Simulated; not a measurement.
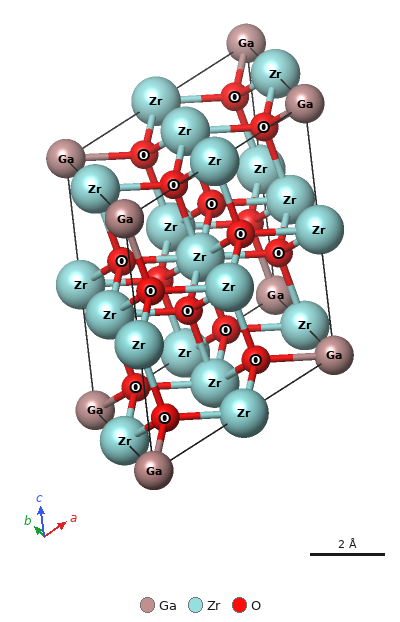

Fig. 1: The input geometry (ball-and-stick view of the cell of the calculation, seen slightly off an axis).

Field-gradient calculation of Zr7GaO16 (part 1 of 2)

- system: Zr7GaO16 (defect cell, 24 atoms in the cell)
- method: DFT, PBE, plane waves, PAW, spin-polarised

**The input**
```yaml
crystal:
  lattice:
    - [0.0, 5.07, 5.07]
    - [5.07, 0.0, 5.07]
    - [5.07, 5.07, 0.0]
  atoms:
    - { symbol: Ga, position: [0.0, 0.0, 0.0015916574], spin: 1.0 }
    - { symbol: Zr, position: [0.0, 0.0, 0.5008820958] }
    - { symbol: Zr, position: [-2.48408e-05, 0.5001412495, 0.000613803] }
    - { symbol: Zr, position: [2.48408e-05, 0.4998587505, 0.5007302117] }
    - { symbol: Zr, position: [0.5001412495, -2.48408e-05, 0.000613803] }
    - { symbol: Zr, position: [0.4998587505, 2.48408e-05, 0.5007302117] }
    - { symbol: Zr, position: [0.5, 0.5, 0.0006401277] }
    - { symbol: Zr, position: [0.5, 0.5, 0.5006647498] }
    - { symbol: O, position: [0.1242637415, 0.1242637415, 0.1249501976] }
    - { symbol: O, position: [0.1243449422, 0.1243449422, 0.6276145614] }
    - { symbol: O, position: [0.1242772325, 0.6271326341, 0.124964316] }
    - { symbol: O, position: [0.1253177774, 0.624882155, 0.6255458494] }
    - { symbol: O, position: [0.6271326341, 0.1242772325, 0.124964316] }
    - { symbol: O, position: [0.624882155, 0.1253177774, 0.6255458494] }
    - { symbol: O, position: [0.624889404, 0.624889404, 0.1259604201] }
    - { symbol: O, position: [0.6249091102, 0.6249091102, 0.6255722907] }
    - { symbol: O, position: [0.375110596, 0.375110596, 0.375739228] }
    - { symbol: O, position: [0.3750908898, 0.3750908898, 0.8753905111] }
    - { symbol: O, position: [0.375117845, 0.8746822226, 0.3757457818] }
    - { symbol: O, position: [0.3728673659, 0.8757227675, 0.8763741827] }
    - { symbol: O, position: [0.8746822226, 0.375117845, 0.3757457818] }
    - { symbol: O, position: [0.8757227675, 0.3728673659, 0.8763741827] }
    - { symbol: O, position: [0.8757362585, 0.8757362585, 0.3734776806] }
    - { symbol: O, position: [0.8756550578, 0.8756550578, 0.8763044458] }
magnetization:
  spin_polarized: true
kpoints:
  mp_grid: { grid: [3, 3, 3] }
scf:
  occupations: { method: fermi_dirac, width: 0.01 }
  mixing: { preconditioner: kerker_dos }
hamiltonian:
  xc: pbe
  pseudopotentials: { kind: paw }
output:
  forces: true
  stress: true
  populations: true
  efg:
    quadrupole_moments_barn: { Ga: 0.107, Zr: -0.176, O: -0.02558 }
    contact_densities: true
```

Launched with:
```bash
dft run input.yaml --threads 1 --pin off --max-ram 3072MiB --backend cpu --events-out ev --progress --plain --runs-dir out
```

**The program's output**
```
Zr: output.efg is read without spin–orbit coupling, which moves field gradients at and beside such atoms by some per cent and up to a factor of two; PAW files take it under magnetization.noncollinear and magnetization.spin_orbit
Engine: dft, aarch64-unknown-linux-gnu
Pseudopotentials: kind: paw
Pseudopotential: Ga, paw, valence charge 13, recommended cutoff 420 eV (normal), Ga.paw
Pseudopotential: Zr, paw, valence charge 12, recommended cutoff 420 eV (normal), Zr.paw
Pseudopotential: O, paw, valence charge 6, recommended cutoff 420 eV (normal), O.paw
Functional definition: PBE
  parameter kappa = 0.804
  parameter beta = 0.06672455060314922
  exchange = pbe_x(kappa = kappa, mu = beta*pi^2/3)
  correlation = pbe_c(beta = beta)
Crystal: 24 atoms, lattice volume = 260.648 Å³
Basis set: ecut = 420 eV, 5029 PW (Γ), exchange–correlation on 96×96×96 points (8 copies of the dense FFT grid, shifted against one another)
Bands: 121, of which v1, the nominal top of the filled ones, is band 97 counted from 1 (96 counted from 0)
Symmetry: 4 space group operations
Space group: Imm2 (ITA 44), of the structure as read, at distance tolerance 6.4e-5 Å
Magnetic group: BNS 44.229 (UNI 327), of the structure as read, at distance tolerance 6.4e-5 Å
k-points: 8 of 27 (time reversal used)
Non-local potential: Ga, projectors of the file, l = 0: 2, l = 1: 2, l = 2: 3, l = 3: 1
Non-local potential: Zr, projectors of the file, l = 0: 3, l = 1: 2, l = 2: 2, l = 3: 2
Non-local potential: O, projectors of the file, l = 0: 2, l = 1: 2, l = 2: 1
PAW form: soft (Blöchl's): semilocal exchange-correlation on the pseudo side does not see the compensation charge
PAW one-centre angular grid: Ga, 590 points (default); XC on 64 Gauss nodes
PAW one-centre angular grid: Zr, 590 points (default); XC on 64 Gauss nodes
PAW one-centre angular grid: O, 110 points (default); XC on 64 Gauss nodes
Initial density: superposition of atomic densities (chi_scale 0.1, normalization cell, long waves kept (reshape's long-wave potential 0.04 eV rms))
Starting moments: Σ|m| = 1 μB on 1 of 24 sites
Initial wavefunctions: pseudopotential atomic-orbital guess
Functional: x = pbe(κ = 0.804, μ = 0.2195149727645171), c = pbe(β = 0.06672455060314922)
spin=Collinear: DOS-adaptive Kerker preconditioning applied to the charge; magnetization (m = ρ↑ − ρ↓) channel mixes plain (no charge-response kernel on spin).
SCF iter   1: F=—  HF=-42183.286290 eV  |F-HF|=—  |Δ(HF+E_count)|=         —  Δρ=3.37e-2 (↑3.37e-2 ↓3.22e-2)  dr2=1.08e1  dr2_m=2.97e-2  M=0.299 μB ∫|m|=0.313 μB  β_m=0.30  ethr=3.10e-3  ⟨swp⟩=5.2  Hψ=6937  notcnv=0  defer=63
Mixer restart at iter 1: flushing history
SCF iter   2: F=—  HF=-42182.692053 eV  |F-HF|=—  |Δ(HF+E_count)|=   5.94e-1  Δρ=2.61e-2 (↑2.61e-2 ↓2.48e-2)  dr2=6.92e0  dr2_m=1.64e-2  M=0.299 μB ∫|m|=0.312 μB  β_m=0.65  ethr=3.10e-3  ⟨swp⟩=2.0  Hψ=2262  notcnv=0  defer=153
SCF iter   3: F=—  HF=-42181.744002 eV  |F-HF|=—  |Δ(HF+E_count)|=   9.48e-1  Δρ=8.42e-3 (↑8.16e-3 ↓8.42e-3)  dr2=1.25e0  dr2_m=3.63e-3  M=0.077 μB ∫|m|=0.131 μB  β_m=0.82  ethr=3.10e-3  ⟨swp⟩=2.4  Hψ=2951  notcnv=0  defer=284
SCF iter   4: F=—  HF=-42181.634302 eV  |F-HF|=—  |Δ(HF+E_count)|=   1.10e-1  Δρ=3.49e-3 (↑3.30e-3 ↓3.49e-3)  dr2=1.77e-1  dr2_m=4.58e-4  M=0.036 μB ∫|m|=0.070 μB  β_m=0.91  ethr=6.49e-4  ⟨swp⟩=2.2  Hψ=3196  notcnv=0  defer=280
SCF iter   5: F=—  HF=-42181.672541 eV  |F-HF|=—  |Δ(HF+E_count)|=   3.82e-2  Δρ=1.84e-3 (↑1.74e-3 ↓1.84e-3)  dr2=2.87e-2  dr2_m=7.69e-5  M=0.021 μB ∫|m|=0.032 μB  β_m=0.76  ethr=9.17e-5  ⟨swp⟩=3.0  Hψ=3010  notcnv=0  defer=280
SCF iter   6: F=—  HF=-42181.656473 eV  |F-HF|=—  |Δ(HF+E_count)|=   1.61e-2  Δρ=6.28e-4 (↑5.93e-4 ↓6.28e-4)  dr2=4.08e-3  dr2_m=4.03e-5  M=0.014 μB ∫|m|=0.020 μB  β_m=0.83  ethr=1.49e-5  ⟨swp⟩=2.5  Hψ=3014  notcnv=0  defer=280
SCF iter   7: F=—  HF=-42181.660645 eV  |F-HF|=—  |Δ(HF+E_count)|=   4.17e-3  Δρ=2.28e-4 (↑2.07e-4 ↓2.28e-4)  dr2=6.71e-4  dr2_m=4.23e-6  M=0.008 μB ∫|m|=0.011 μB  β_m=0.90  ethr=2.11e-6  ⟨swp⟩=2.0  Hψ=3048  notcnv=0  defer=280
SCF iter   8: F=—  HF=-42181.661128 eV  |F-HF|=—  |Δ(HF+E_count)|=   4.83e-4  Δρ=2.38e-4 (↑2.36e-4 ↓2.38e-4)  dr2=4.97e-4  dr2_m=7.31e-7  M=0.005 μB ∫|m|=0.007 μB  β_m=0.71  ethr=3.47e-7  ⟨swp⟩=2.0  Hψ=3118  notcnv=0  defer=280
SCF iter   9: F=—  HF=-42181.661068 eV  |F-HF|=—  |Δ(HF+E_count)|=   5.94e-5  Δρ=5.18e-5 (↑5.18e-5 ↓5.09e-5)  dr2=2.87e-5  dr2_m=4.48e-7  M=0.004 μB ∫|m|=0.005 μB  β_m=0.84  ethr=2.57e-7  ⟨swp⟩=2.0  Hψ=2869  notcnv=0  defer=280
SCF iter  10: F=—  HF=-42181.659695 eV  |F-HF|=—  |Δ(HF+E_count)|=   1.37e-3  Δρ=4.76e-5 (↑4.76e-5 ↓4.27e-5)  dr2=2.32e-5  dr2_m=1.89e-7  M=0.002 μB ∫|m|=0.003 μB  β_m=0.72  ethr=1.49e-8  ⟨swp⟩=2.0  Hψ=3366  notcnv=0  defer=280
SCF iter  11: F=—  HF=-42181.659693 eV  |F-HF|=—  |Δ(HF+E_count)|=   1.97e-6  Δρ=1.19e-5 (↑9.01e-6 ↓1.19e-5)  dr2=1.13e-6  dr2_m=8.47e-8  M=0.002 μB ∫|m|=0.002 μB  β_m=0.86  ethr=1.20e-8  ⟨swp⟩=2.0  Hψ=2795  notcnv=0  defer=280
SCF iter  12: F=—  HF=-42181.659694 eV  |F-HF|=—  |Δ(HF+E_count)|=   1.10e-6  Δρ=8.45e-6 (↑8.45e-6 ↓4.24e-6)  dr2=3.81e-7  dr2_m=3.07e-8  M=0.001 μB ∫|m|=0.001 μB  β_m=0.87  ethr=5.88e-10  ⟨swp⟩=2.0  Hψ=2982  notcnv=0  defer=280
SCF iter  13: F=—  HF=-42181.659694 eV  |F-HF|=—  |Δ(HF+E_count)|=   2.01e-7  Δρ=4.65e-6 (↑2.49e-6 ↓4.65e-6)  dr2=9.76e-8  dr2_m=9.50e-9  M=0.001 μB ∫|m|=0.001 μB  β_m=0.87  ethr=1.97e-10  ⟨swp⟩=2.0  Hψ=3028  notcnv=0  defer=280
SCF iter  14: F=—  HF=-42181.659694 eV  |F-HF|=—  |Δ(HF+E_count)|=   2.59e-8  Δρ=1.91e-6 (↑1.91e-6 ↓1.27e-6)  dr2=1.38e-8  dr2_m=2.96e-9  M=0.000 μB ∫|m|=0.000 μB  β_m=0.81  ethr=5.06e-11  ⟨swp⟩=2.0  Hψ=2980  notcnv=0  defer=280
SCF iter  15: F=—  HF=-42181.659694 eV  |F-HF|=—  |Δ(HF+E_count)|=  7.57e-10  Δρ=1.04e-6 (↑1.04e-6 ↓1.04e-6)  dr2=4.38e-9  dr2_m=1.63e-9  M=0.000 μB ∫|m|=0.000 μB  β_m=0.82  ethr=7.13e-12  ⟨swp⟩=2.0  Hψ=2970  notcnv=0  defer=280
SCF iter  16: F=—  HF=-42181.659694 eV  |F-HF|=—  |Δ(HF+E_count)|=   1.28e-9  Δρ=7.18e-7 (↑5.79e-7 ↓7.18e-7)  dr2=1.90e-9  dr2_m=5.99e-10  M=0.000 μB ∫|m|=0.000 μB  β_m=0.82  ethr=2.27e-12  ⟨swp⟩=8.5  Hψ=7671  notcnv=0
SCF iter  17: F=-42181.659694 eV  HF=-42181.659694 eV  |F-HF|=3.27e-10  |Δ(HF+E_count)|=  2.84e-10  Δρ=4.17e-7 (↑4.17e-7 ↓3.22e-7)  dr2=6.23e-10  dr2_m=1.86e-10  M=0.000 μB ∫|m|=0.000 μB  ethr=1.00e-12  ⟨swp⟩=2.2  Hψ=3098  notcnv=0
SCF 1 converged in 17 iterations: F = -42181.659694 eV  dr2 = 6.23e-10
  greatest PAW one-centre occupation: 0.997 electrons in one spin orbital (limit 2), on the Ga atom at site 0 (counted from 0), in its partial waves of l = 2
```

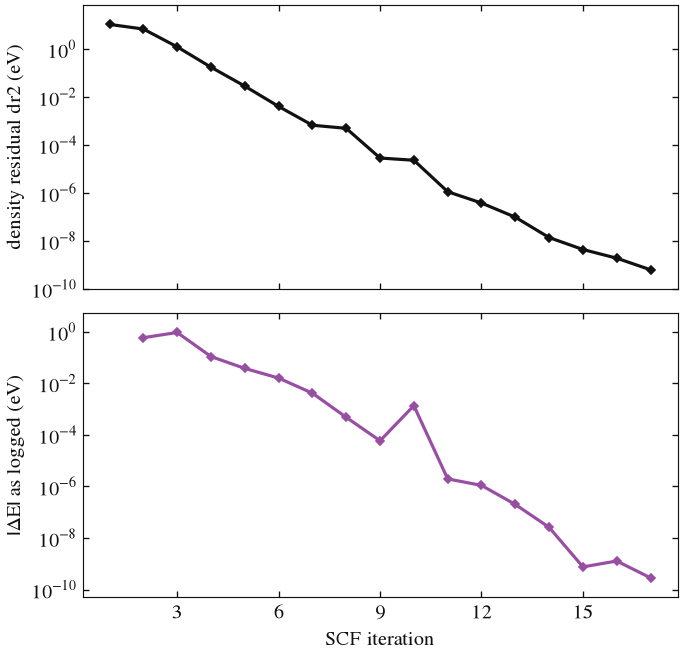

Fig. 2: Convergence of the self-consistent field: density residual dr2 and size of the energy change against the SCF iteration. The residual falls at every step.

```
WARN: the starting moments were not kept: the SCF closed with an absolute magnetisation of 1.1e-4 μB, where they sum to 1 μB in size (1 site). That is at most 0.1 of that sum. Measured as dr2_m measures the in/out step, that magnetisation stands 9.6e-10 eV from none, at or under the dr2_threshold of 1.0e-7 eV: it is no larger than a step whose dr2_m would equal this threshold. The system may hold no moment; this SCF shows only that its start led to no more than that. To try another start: raise the starting moments (crystal.atoms[].spin, magnetization.per_species, magnetization.initial_magnetization, or on a non-collinear deck that types none of these the spinor_matrix: blocks that start its atoms; where the total moment is fixed, keep their sum and leave initial_magnetization as it is; typed ones take the place of any that the run laid by itself, positive ones on a crystal's lanthanoids without a Hubbard term where scf.initial_density.shell_occupations: [] is typed) or, if the notice of its spin-set hold's release reads "site moments contracting" or "site moments show no strong build", lengthen the hold (scf.mixing.spin_hold: { on: { confirm: 4 } }). Each may lead to a state that holds a moment. A second SCF, from the converged charge density, with the starting moments and any scf.initial_density.shell_occupations laid on it anew, would have followed, and was not run: the deck does not ask for one (magnetization.retry_lost_moments is false, the default). To let it run, set magnetization.retry_lost_moments: true and run the deck again, where that key's refused combinations let it; where memory then withholds it, that run's warning says so.
SCF converged after 17 iterations
Magnetization: 0.0001 μB (96.5000 up, 96.5000 down)
Absolute magnetization: 0.0001 μB (∫|ρ↑−ρ↓|, with the PAW one-centre terms)
Spin contamination: 0.0000 ħ² per cell (⟨S²⟩ above its minimum at these occupations)
Per-site moments (μB) at R_I (Å): [(-3.418174611300501e-7, 0.898073290194653), (-9.207536929112801e-7, 0.9058770751236939), (-9.211520285114452e-7, 0.9057564837537587), (-9.211520284847561e-7, 0.9057564837537593), (-9.211520286618671e-7, 0.9057564837537587), (-9.211520286872918e-7, 0.9057564837537593), (-9.224754842054174e-7, 0.9057559464244499), (-6.113147244339159e-7, 0.9048245372626231), (6.774521045529207e-6, 0.8980732901946531), (6.653714164227916e-6, 0.9031231497703894), (6.728376723012928e-6, 0.9004459494848396), (4.804126955259017e-6, 0.9048245372626235), (6.728376722932446e-6, 0.9004459494848396), (4.804126955309101e-6, 0.9048245372626235), (4.778302706474993e-6, 0.9048779239346488), (4.818325430315395e-6, 0.9049296771406165), (4.7783027065042446e-6, 0.9048779239346488), (4.818325430341728e-6, 0.9049296771406165), (4.80412695530327e-6, 0.9048245372626231), (6.728376722861085e-6, 0.9004459494848398), (4.804126955251172e-6, 0.9048245372626231), (6.7283767230100214e-6, 0.9004459494848398), (6.774521045583291e-6, 0.898073290194653), (6.6537141642095835e-6, 0.9031231497703895)]
Free energy (F): -42181.659694 eV
Harris-Foulkes:  -42181.659694 eV  (|F-HF|=3.27e-10)
Internal energy: -42181.657194 eV  (E = F + TS)
E sigma→0 (E₀):  -42181.658444 eV
Entropy (-TS):   -0.002500 eV (-0.104 meV/atom)
Fermi energy:    11.565373 eV
--- Per-component energies (eV) ---
  E_band       = -441.908798
  E_kinetic    = 5281.368001
  E_local      = -10313.832932  (includes V_loc(G=0)·N_el)
  E_nonlocal   = 1729.553700
  E_hartree    = 3668.538901
  E_xc         = -2397.769528
  E_vxc        = -2923.412241  (∫ρ·V_xc dr)
  E_paw        = -25198.477409  (= ΣΔE_a)
  E_vpaw       = -1552.702843  (= ΣTr[D̂ρ^β])
  E_aug_tail   = 0.039968  (compensation charges beyond the density's cutoff)
  E_ewald      = -14951.077893
  E_smearing   = -0.002500  (= −TS)
  E_closure    = 0.000000  (closes the sum)
  Σ components = -42181.659694   (vs F -42181.659694, Δ=0.00e0)
--- Forces (eV/Å), atoms counted from 1 ---
  atom   1  Ga    -0.00530749    -0.00530749     0.00000000
  atom   2  Zr    -0.00092028    -0.00092028     0.00000000
  atom   3  Zr     0.00024332     0.00083658    -0.00086609
  atom   4  Zr     0.00083658     0.00024332     0.00086609
  atom   5  Zr     0.00083658     0.00024332    -0.00086609
  atom   6  Zr     0.00024332     0.00083658     0.00086609
  atom   7  Zr     0.00105769     0.00105769     0.00000000
  atom   8  Zr    -0.00137644    -0.00137644     0.00000000
  atom   9  O     -0.00047974    -0.00047974    -0.00027512
  atom  10  O      0.00217383     0.00217383    -0.00160224
  atom  11  O      0.00094422    -0.00089320     0.00125196
  atom  12  O      0.00170203    -0.00174719    -0.00159050
  atom  13  O     -0.00089320     0.00094422     0.00125196
  atom  14  O     -0.00174719     0.00170203    -0.00159050
  atom  15  O     -0.00116395    -0.00116395     0.00124619
  atom  16  O      0.00166144     0.00166144     0.00177223
  atom  17  O     -0.00116395    -0.00116395    -0.00124619
  atom  18  O      0.00166144     0.00166144    -0.00177223
  atom  19  O      0.00170203    -0.00174719     0.00159050
  atom  20  O      0.00094422    -0.00089320    -0.00125196
  atom  21  O     -0.00174719     0.00170203     0.00159050
  atom  22  O     -0.00089320     0.00094422    -0.00125196
  atom  23  O     -0.00047974    -0.00047974     0.00027512
  atom  24  O      0.00217383     0.00217383     0.00160224
  max |Σ_I F_I| component: 8.17e-6 eV/Å
--- Stress (GPa, compression-positive) ---
        4.388387       0.003898       0.000000
        0.003898       4.388387       0.000000
       -0.000000       0.000000       4.388261
  P = ⅓ Tr σ = 4.3883 GPa (43.883 kbar)
```

Run time: the run behind this (24 atoms in its input) needed 2.6 min on one thread of Arm Neoverse V1, with a peak memory of 0.86 GiB. The host was shared with other jobs. The program was a development build.
